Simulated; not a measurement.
# ZnSe (F-43m): Zn_Se, q = −1, part 2 of 2

Aim: the structure, spin and electronic states of Zn_Se in ZnSe (F-43m) with charge −1. The model is a cell of 54 host atoms with 1 Se taken out and 1 Zn put in.

Plane-wave PAW DFT, r2SCAN and PBEsol; relaxation and single points of a defect supercell at fixed charge in a uniform background.

So far: Set-up; Geometry, r2SCAN.

## (2) Geometry, r2SCAN (continued)

Level of this step: plane-wave PAW DFT, r2SCAN; relaxation of all atoms of a defect supercell at fixed charge in a uniform background; PAW set soft_1.

Step by step:

```csv
step,energy less that of the first step (eV),largest force component (eV/Å)
1,0.0000,0.6808
2,-0.5632,0.3514
3,-0.6914,0.7127
4,-0.7615,0.1788
5,-0.7854,0.1730
6,-0.8100,0.1748
7,-0.8918,0.3072
8,-0.9866,0.3193
9,-1.0434,0.1777
10,-1.0368,0.1918
11,-1.0652,0.0379
12,-1.0707,0.0301
13,-1.0715,0.0263
14,-1.0727,0.0244
15,-1.0728,0.0192
16,-1.0728,0.0193
```

Relaxation step 10 was tried and not accepted.

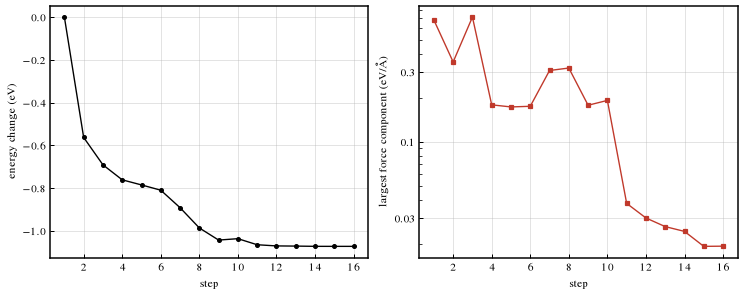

Energy and largest force along the relaxation.

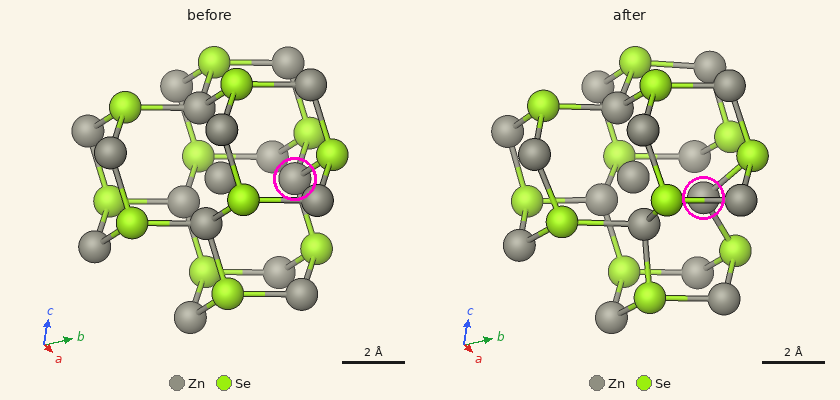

Before and after: the atoms that start within 5 Å of the centre. Zn33, which moves most, is ringed if it is among them.

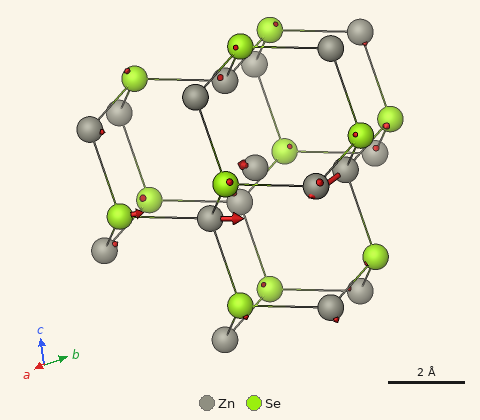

Displacements in the relaxation from the typed sites near the centre, exaggerated, the mean shift taken out; the longest in the cell stands for 1.12 Å.

The atoms that moved most (Å, from the sites as typed, ahead of the random displacement, the mean shift of all atoms taken out):

| atom | dx | dy | dz | length |
| --- | --- | --- | --- | --- |
| Zn33 | -0.680 | 0.744 | 0.487 | 1.120 |
| Zn45 | 0.337 | -0.299 | 0.340 | 0.564 |
| Se40 | 0.221 | -0.211 | 0.105 | 0.323 |
| Zn28 | -0.119 | 0.061 | -0.261 | 0.293 |
| Zn51 | 0.093 | 0.078 | 0.112 | 0.166 |
| Zn3 | 0.049 | -0.039 | -0.149 | 0.162 |
| Se16 | -0.064 | 0.080 | 0.112 | 0.152 |
| Se46 | 0.073 | 0.062 | 0.111 | 0.147 |

The largest force component ends at 0.0193 eV/Å, within the tolerance of 0.02 eV/Å. The energy fell by 1.07 eV, counted from the randomly displaced start.

Neighbours of Zn28 at the end:

| atom | distance (Å) |
| --- | --- |
| Zn27 | 2.322 |
| Zn29 | 2.382 |
| Zn33 | 2.439 |
| Zn45 | 2.471 |
| Se40 | 3.593 |
| Se22 | 3.865 |
| Se24 | 3.894 |
| Se10 | 3.940 |
| Se12 | 3.973 |
| Se26 | 3.976 |

## (3) Single point

Defect states can disperse in a cell of this size, so the energy is taken again at a 2×2×2 shifted mesh, on the relaxed structure. This run also reports how far each state near the gap is spread, and the spin density at the nuclei.

The sampling is now a 2×2×2 shifted mesh.

qm1_M1.point/input.yaml reads:

```yaml
crystal:
  checkpoint: "../qm1_M1.relax.run"
  host: checkpoint
total_charge: -1
basis:
  ecutwfc: 500
  xc_grid: 2
hamiltonian:
  xc: r2scan
  pseudopotentials: { kind: paw, paw: { folder: soft_1 } }
kpoints:
  mp_grid: { grid: [2, 2, 2], shift: [0.5, 0.5, 0.5] }
magnetization:
  spin_polarized: true
  initial_magnetization: 1
  spin_locking: { lock_magnetization: hard }
scf:
  occupations: { method: fermi_dirac, width: 0.01 }
  max_iter: 80
output:
  forces: true
  eigenvalues: true
  charged_corrections:
    epsilon: 7.48
    static_epsilon: 10.54
    defect_position: [0.416667, 0.416667, 0.416667]
  eigenstates: { localisation: true }
  populations: true
  efg: {}
checkpoint:
  read: "../qm1_M1.relax.run"
  write: "../qm1_M1.point.run"
  compress: false
  write_wavefunctions: false
  write_every: 100000
```

On the command line:

```console
dft run input.yaml --threads 5 --pin off --max-ram 37683MiB --backend cuda --events-out ev --progress --plain --runs-dir out
```

Numbers of over 12 decimals in the logs are rounded to 6 here.

Output:

```text
[...]
crystal.checkpoint: the structure is that of <dir>, a `relax` run, at its step 16: its result, under r2scan at a charge of -1 e; 54 atoms read, 0 with a starting moment; crystal.structure_sha256 for this input is
[...]
concurrent solve slots: 4 of 5 are kept, ahead of what memory takes: no pass of the eigensolver takes more rounds on 4
[...]
GPU FFT provider: cuFFT
GPU libraries: cuBLAS 13.8.2, cuFFT 12.4.0, cuSOLVER 12.3.4
Crystal: 54 atoms, lattice volume = 1227.092 Å³
Basis set: ecut = 500 eV, 30923 PW (Γ), exchange–correlation on 180×180×180 points (8 copies of the dense FFT grid, shifted against one another)
Bands: 453, of which v1, the nominal top of the filled ones, is band 377 counted from 1 (376 counted from 0)
Symmetry: 1 space group operations
[...]
k-points: 4 of 8 (time reversal used)
[...]
Stability of the state it starts from, as read at its close in the collinear treatment: not read, because the mixer in use, unlike msr1, does not test its closes by its own steps (another_mixer); its run was given moments
Starting moments: Σ|m| = 1 μB on 54 of 54 sites; this step starts from the density that it was given
[...]
GPU buffer pool allocated for 729000 grid points (all kernels)
[...]
SCF iter  12: F=-235584.032072 eV  HF=-235584.032072 eV  |F-HF|=6.66e-9  |Δ(HF+E_count)|=   9.64e-8  Δρ=8.69e-7 (↑8.55e-7 ↓8.69e-7)  dr2=2.28e-8  dr2_τ=6.00e-11  dr2_m=2.72e-10  M=1.000 μB ∫|m|=1.108 μB  ethr=6.65e-12  ⟨swp⟩=4.4  Hψ=11451  notcnv=0
SCF 1 converged in 12 iterations: F = -235584.032072 eV  dr2 = 2.28e-8
[...]
this state was not tested for a lower state beside it, because the mixer in use, unlike msr1, does not test its closes by its own steps (another_mixer; see scf.mixing.algorithm and scf.lower_state_search)
SCF converged after 12 iterations
Magnetization: 1.0000 μB (377.0000 up, 376.0000 down)
Absolute magnetization: 1.1280 μB (∫|ρ↑−ρ↓|, with the PAW one-centre terms)
[...]
Per-site moments (μB) at R_I (Å): [(1.6838410635163392e-5, 1.007688), (0.000109286, 1.007688), (0.000411807, 1.013246), [... 51 left out ...]
Free energy (F): -235584.032072 eV
[...]
Internal energy: -235584.032072 eV  (E = F + TS)
E sigma→0 (E₀):  -235584.032072 eV
Fermi energy:    7.999186 (↑ 8.095408, ↓ 7.744175) eV
[...]
--- Forces (eV/Å), atoms counted from 1 ---
  atom   1  Zn    -0.01945315    -0.01721643    -0.02052486
  atom   2  Se     0.04785813     0.03007392     0.02973705
  [... 13 atoms left out ...]
  atom  16  Se    -0.00822472    -0.01502609     0.06296900
  [... 9 atoms left out ...]
  atom  26  Se     0.05724058     0.05568396     0.00805677
  atom  27  Zn    -0.08767696    -0.09979256    -0.08930981
  atom  28  Zn     0.13512298     0.14034283     0.00840624
  atom  29  Zn    -0.09204425    -0.07889953    -0.04714521
  atom  30  Se     0.05298573     0.05967048     0.03163787
  [... 1 atom left out ...]
  atom  32  Se     0.05871244     0.02434845     0.04420268
  atom  33  Zn    -0.09774017    -0.06161776    -0.03065602
  [... 6 atoms left out ...]
  atom  40  Se    -0.01737075     0.02409922     0.04164181
  [... 4 atoms left out ...]
  atom  45  Zn    -0.06705797    -0.05146467    -0.03941447
  [... 9 atoms left out ...]
  max |Σ_I F_I| component: 1.93e-4 eV/Å
--- PAW observables at the nuclei: V_zz in 10²¹ V/m², potentials from the cell's mean, atoms counted from 1 ---
  [... 30 lines on atoms farther from the defect left out ...]
  atom  16  Se V_zz =    -9.750205   η = 0.2461   by run symmetry: allowed
            electrostatic potential = -4710.338336 V   contact ρ = 269616.096005 e/Å³   contact ρ_s (e/Å³): all electrons +0.015907, valence +0.016353
  [... 18 lines on atoms farther from the defect left out ...]
  atom  26  Se V_zz =    -2.110077   η = 0.5880   by run symmetry: allowed
[...]
atom  27  Zn V_zz =    -3.191472   η = 0.5489   by run symmetry: allowed
[...]
atom  28  Zn V_zz =   +16.105746   η = 0.3416   by run symmetry: allowed
[...]
atom  29  Zn V_zz =    -2.113813   η = 0.5043   by run symmetry: allowed
[...]
atom  30  Se V_zz =    -1.255923   η = 0.5924   by run symmetry: allowed
[...]
atom  32  Se V_zz =    -6.160290   η = 0.7712   by run symmetry: allowed
[...]
atom  33  Zn V_zz =   +12.240079   η = 0.3908   by run symmetry: allowed
[...]
atom  40  Se V_zz =    +4.408413   η = 0.5686   by run symmetry: allowed
[...]
atom  45  Zn V_zz =    +6.840223   η = 0.2017   by run symmetry: allowed
[...]
--- Charged-cell corrections in eV (Makov–Payne, q = -1.000 e, ε = 7.480 of the electrons, 10.540 with the ions) ---
[...]
E_corr1          = +0.259677  (monopole, q²α_M/2εL)
  F Makov-Payne    = n/a  (the rows are of the electrons' constant alone; dft place-levels tells what screens the charge)
[...]
--- Band table (eV; the first three rows and the last of 8) ---
[...]
[... further k-points left out ...]
--- Löwdin populations: 54 sites ---
  site symbol       q [e]    m [muB]
     0     Zn     10.7118     0.0000
     1     Se     17.1172     0.0005
  [... 13 atoms left out ...]
    15     Se     17.1048    -0.0003
  [... 9 atoms left out ...]
    25     Se     17.1174     0.0437
    26     Zn     11.0126     0.1581
    27     Zn     11.5190    -0.0012
    28     Zn     10.9975     0.1827
    29     Se     17.1164     0.0459
  [... 1 atom left out ...]
    31     Se     17.1245     0.0061
    32     Zn     11.1220     0.0017
  [... 6 atoms left out ...]
    39     Se     17.1072    -0.0001
  [... 4 atoms left out ...]
    44     Zn     11.0034     0.0027
  [... 9 atoms left out ...]
  spilling = 0.007723 (of n_electrons = 753.000000)
```

Elapsed: 34 s, on 1 × NVIDIA H100 80GB HBM3 with 5 threads of AMD EPYC 7R13 (Zen 3), shared host; peak memory 3.8 GiB.

The column dr2 measures how far the density is from self-consistency, as an energy; F and HF (Harris–Foulkes) agree once it is small.

Under r2SCAN at a 2×2×2 shifted mesh the largest force component on this structure is 0.14 eV/Å, so it isn't at rest in these settings.

States next to the filling edge at the first k-point, on the run's own zero (eigenstates.tsv). The participation number counts the atoms that a state is spread over, of 54; bands count from 0.

```csv
spin,band,energy (eV),occupation,participation,largest share on,share
down,370,5.580,1.00,27.2,Se16,0.11
down,371,5.650,1.00,33.4,Se2,0.06
down,372,5.712,1.00,18.7,Se16,0.17
down,373,5.996,1.00,36.9,Se14,0.04
down,374,6.013,1.00,36.0,Se16,0.05
down,375,7.212,1.00,11.1,Zn28,0.19
down,376,8.396,0.00,12.1,Zn28,0.18
down,377,8.748,0.00,44.6,Zn28,0.06
down,378,9.067,0.00,9.5,Zn28,0.22
down,379,9.285,0.00,46.3,Zn33,0.04
down,380,9.433,0.00,23.4,Zn33,0.15
up,371,5.640,1.00,33.4,Se2,0.06
up,372,5.703,1.00,17.9,Se16,0.18
up,373,5.984,1.00,36.3,Se14,0.05
up,374,6.002,1.00,36.6,Se16,0.05
up,375,7.045,1.00,11.1,Zn28,0.18
up,376,7.722,1.00,7.9,Zn28,0.24
up,377,8.682,0.00,49.4,Zn37,0.03
up,378,8.984,0.00,9.0,Zn28,0.24
up,379,9.274,0.00,46.3,Zn33,0.04
up,380,9.408,0.00,23.7,Zn33,0.15
up,381,9.573,0.00,34.4,Zn19,0.07
```

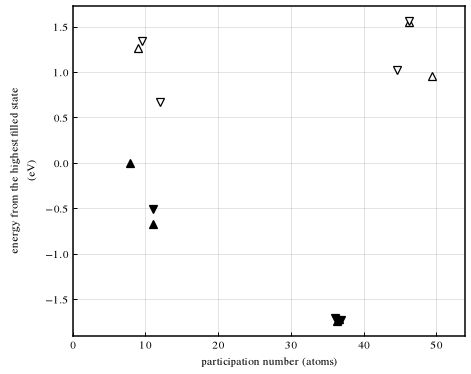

States next to the filling edge at the first k-point: energy against spread. Filled marks are occupied, open marks empty; triangles up and down are the spins.

Under r2SCAN at the first k-point of a 2×2×2 shifted mesh, the highest filled state is spin up, spread over 8 of 54 atoms, and the lowest empty one, 0.67 eV above it, is spin down, spread over 12 of 54 atoms.

Valence electrons by atom (Löwdin), nearest atoms first, with the excess over far atoms of the same element, which can also hold differences between inequivalent host sites (the log counts sites from 0):

```
atom  distance from the centre (Å)  electrons  excess
Zn28                          0.30     11.519   0.805
Zn33                          2.14     11.122   0.408
Zn45                          2.34     11.003   0.290
Zn29                          2.50     10.998   0.284
Zn27                          2.51     11.013   0.299
Se40                          3.70     17.107  -0.012
Se16                          3.90     17.105  -0.014
Se30                          3.97     17.116  -0.002
```

The largest moments in the atoms' spheres: Zn29 0.07, Zn28 0.07, Zn27 0.06, Se30 0.03, Se26 0.03, Se24 0.02 μB.

Isotropic hyperfine couplings from the contact spin densities (Fermi contact term with core polarisation, no dipolar part), the largest:

| atom | isotope | distance from the centre (Å) | contact spin density (e/Å³) | A (MHz) |
| --- | --- | --- | --- | --- |
| Zn29 | 67Zn | 2.50 | 7.12 | 295.6 |
| Zn27 | 67Zn | 2.51 | 6.48 | 269.0 |
| Se30 | 77Se | 3.97 | 1.81 | 229.7 |
| Se26 | 77Se | 4.01 | 1.80 | 228.3 |
| Se24 | 77Se | 4.12 | 0.635 | 80.6 |
| Se12 | 77Se | 4.07 | 0.516 | 65.5 |
| Se22 | 77Se | 4.14 | 0.512 | 64.9 |
| Se10 | 77Se | 4.07 | 0.392 | 49.7 |
| Zn25 | 67Zn | 6.16 | 0.982 | 40.8 |
| Se32 | 77Se | 3.98 | 0.283 | 35.9 |

## (4) Single point, PBEsol

PBEsol on the same structure is run to see how far the result rests on the functional, though not on the errors that semilocal functionals share.

qm1_M1.pbesol/input.yaml reads:

```yaml
crystal:
  checkpoint: "../qm1_M1.relax.run"
  host: checkpoint
total_charge: -1
basis:
  ecutwfc: 420
  xc_grid: 2
hamiltonian:
  xc: pbesol
  pseudopotentials: { kind: paw, paw: { folder: soft_1 }, xc_functional: pbe }
kpoints:
  mp_grid: { grid: [2, 2, 2], shift: [0.5, 0.5, 0.5] }
magnetization:
  spin_polarized: true
  initial_magnetization: 1
  spin_locking: { lock_magnetization: hard }
scf:
  occupations: { method: fermi_dirac, width: 0.01 }
  max_iter: 80
output:
  forces: true
  eigenvalues: true
  charged_corrections:
    epsilon: 7.48
    static_epsilon: 10.54
    defect_position: [0.416667, 0.416667, 0.416667]
checkpoint:
  write: "../qm1_M1.pbesol.run"
  compress: false
  write_wavefunctions: false
  write_every: 100000
```

Output:

```text
[...]
GPU FFT provider: cuFFT
GPU libraries: cuBLAS 13.8.2, cuFFT 12.4.0, cuSOLVER 12.3.4
Crystal: 54 atoms, lattice volume = 1227.092 Å³
Basis set: ecut = 420 eV, 23973 PW (Γ), exchange–correlation on 162×162×162 points (8 copies of the dense FFT grid, shifted against one another)
Bands: 453, of which v1, the nominal top of the filled ones, is band 377 counted from 1 (376 counted from 0)
Symmetry: 1 space group operations
[...]
k-points: 4 of 8 (time reversal used)
[...]
Starting moments: Σ|m| = 1 μB on 54 of 54 sites
[...]
GPU buffer pool allocated for 531441 grid points (all kernels)
[...]
SCF iter   1: F=—  HF=-232933.088954 eV  |F-HF|=—  |Δ(HF+E_count)|=         —  Δρ=2.93e-2 (↑2.87e-2 ↓2.93e-2)  dr2=5.69e1  dr2_m=3.27e-2  M=1.000 μB ∫|m|=1.010 μB  β_m=0.30  ethr=3.10e-3  ⟨swp⟩=6.0  Hψ=15040  notcnv=0  defer=107
[...]
atom   1  Zn    -0.02084112    -0.02031583    -0.02106153
  atom   2  Se     0.04998480     0.03555067     0.02800156
  [... 13 atoms left out ...]
  atom  16  Se    -0.01610662    -0.00124219     0.08458731
  [... 9 atoms left out ...]
  atom  26  Se     0.09976137     0.10010099     0.00705763
  atom  27  Zn    -0.15217976    -0.16559384    -0.15340333
  atom  28  Zn     0.10737021     0.14994204     0.05337246
  atom  29  Zn    -0.02525152    -0.00656591    -0.10134339
  atom  30  Se     0.00616584     0.01308036     0.02807486
  [... 1 atom left out ...]
  atom  32  Se     0.04738425     0.02169974     0.04197244
  atom  33  Zn    -0.07670402    -0.07084417    -0.00937425
  [... 6 atoms left out ...]
  atom  40  Se    -0.00802712     0.01938595     0.04987374
  [... 4 atoms left out ...]
  atom  45  Zn    -0.09246767    -0.01359089    -0.03756275
  [... 9 atoms left out ...]
  max |Σ_I F_I| component: 1.47e-5 eV/Å
[...]
E_corr1          = +0.259677  (monopole, q²α_M/2εL)
[...]
--- Band table (eV; the first three rows and the last of 8) ---
[...]
[... further k-points left out ...]
[key lines of the parts left out:]
SCF converged after 13 iterations
Magnetization: 1.0000 μB (377.0000 up, 376.0000 down)
Free energy (F): -232919.133736 eV
Fermi energy:    7.891089 (↑ 8.011484, ↓ 7.585311) eV
```

It took 6 s on 1 × NVIDIA H100 80GB HBM3 with 5 threads; peak memory 1.6 GiB.

Under PBEsol at a 2×2×2 shifted mesh the largest force component on this structure is 0.17 eV/Å, so it isn't at rest in these settings. Filled and empty levels lie 0.20 eV apart.

The largest moments in the atoms' spheres: Zn29 0.07, Zn28 0.06, Zn27 0.05, Se30 0.03, Se26 0.03, Se24 0.02 μB.

From the caveats of place-levels on the r2SCAN run of this state at a 2×2×2 shifted mesh, each cut to its opening words:

- charge −1 (1 μB): it parts from the run at its places by a charge that spreads by about 1.8 Å along one vector (1.7 Å or more is wide), by its potential at epsilon 7.48, taken [...]
- charge −1 (1 μB): flagged: stability check not made

## (5) Results

- charge: −1
- total moment: 1.00 μB, locked in the input
- energy gained in the first finished relaxation of this state as set up: 1.07 eV, from the randomly displaced start
- largest displacement from the ideal sites (r2SCAN): 1.12 Å
- neighbours of Zn28 (r2SCAN): Zn 2.32, Zn 2.38, Zn 2.44, Zn 2.47, Se 3.59, Se 3.87, Se 3.89 Å
- correction by place-levels, image charge and alignment (r2SCAN): 0.24 eV
- move of Zn28 off its site: 0.29 Å
- highest filled state at the first k-point: spin up, spread over 8 of 54 atoms
- lowest empty state at the first k-point: 0.67 eV above it, spin down, spread over 12 of 54 atoms
- largest contact hyperfine coupling: 296 MHz (67Zn, Zn29)

At charge −1 the cell relaxes by 1.07 eV from its start (a figure that depends in part on that start) in its first finished relaxation; after the last one (r2SCAN) atoms stand up to 1.12 Å from the ideal sites; at the first k-point the highest filled state is spread over 8 of 54 atoms and the lowest empty one lies 0.67 eV above it. place-levels (r2SCAN) holds charge −1 at 1 μB, and puts (0/−1) at 1.75 eV and (−1/−2) at 1.91 eV (with band filling) above the valence top, with a gap of 1.86 eV. The energy fell by 1.073 eV from the randomly displaced start; against the sites as typed, Zn33 ends farthest off, by 1.12 Å, once the mean shift is taken out. Under r2SCAN at a 2×2×2 shifted mesh the largest force component on this structure is 0.14 eV/Å, so it isn't at rest in these settings. Against a neutral run at the same places, place-levels reads the difference in charge as wide (1.77 Å where it is widest against the cell, wide from 1.70 Å); the carrier so read can be that of either run. Under PBEsol at a 2×2×2 shifted mesh, the place-levels run that reads this state adds a band-filling term of -0.35 eV, which it does where it finds carriers beyond a band edge of the host. Keep in mind: r2SCAN makes the gap too small and tends to spread out bound carriers; force components of up to 0.14 eV/Å remain in a run at the final settings.

[Logs are printed without paths, hosts, clocks, repeated set-up lines and the standing remarks that a program may print on its own settings, such as how far it seeks lower states.]

[Hosts, paths, dates, database ids (printed as entryN), source tags and the programs' standing remarks are cut or masked in the printed files.]

[A defect's name tells the site on which it was built; relaxed atoms can leave that site.]

[For some hosts the program warned that the k-mesh of the response run may be too coarse for force constants and the static dielectric constant; such warnings are not shown here.]
